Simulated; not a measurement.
# How the lattice of CaCd takes up heat

CaCd (space group Pm3̄m, No. 221), a = 3.770 Å. The phonons behind the curve were computed with PBEsol by linear response on a 4 × 4 × 4 mesh of wavevectors (a plane-wave cutoff of 420 eV and 12 × 12 × 12 k-points), at the computed lattice constants.

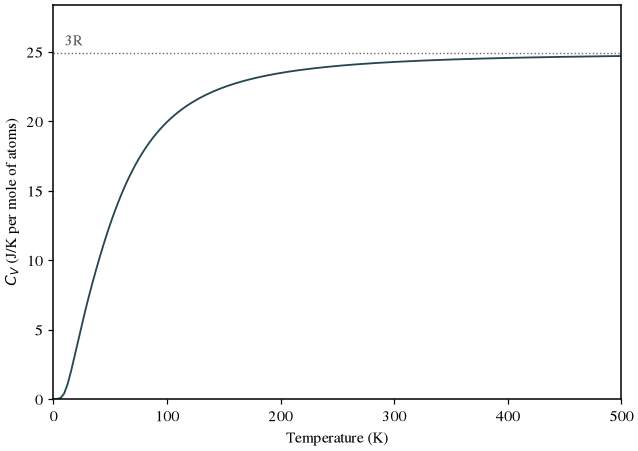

At 300 K the heat capacity is 24.3 J/K per mole of atoms, 97 % of the classical 3R = 24.9. Half of 3R is reached at 50 K and 90 % at 150 K. The highest phonon frequency is 182 cm⁻¹, which corresponds to 261 K: far below that temperature the stiffest modes are hardly excited. The calculation is harmonic and at constant volume, so a measured heat capacity at constant pressure lies somewhat higher at high temperature.

The run says nothing on whether this crystal structure is the stable one.

The run (DFPT phonons, PBEsol, CaCd, 2 atoms, k-mesh 12×12×12, cutoff 420 eV, q-mesh 4×4×4) took 6.2 min on 4 threads of Arm Neoverse V2, shared host.
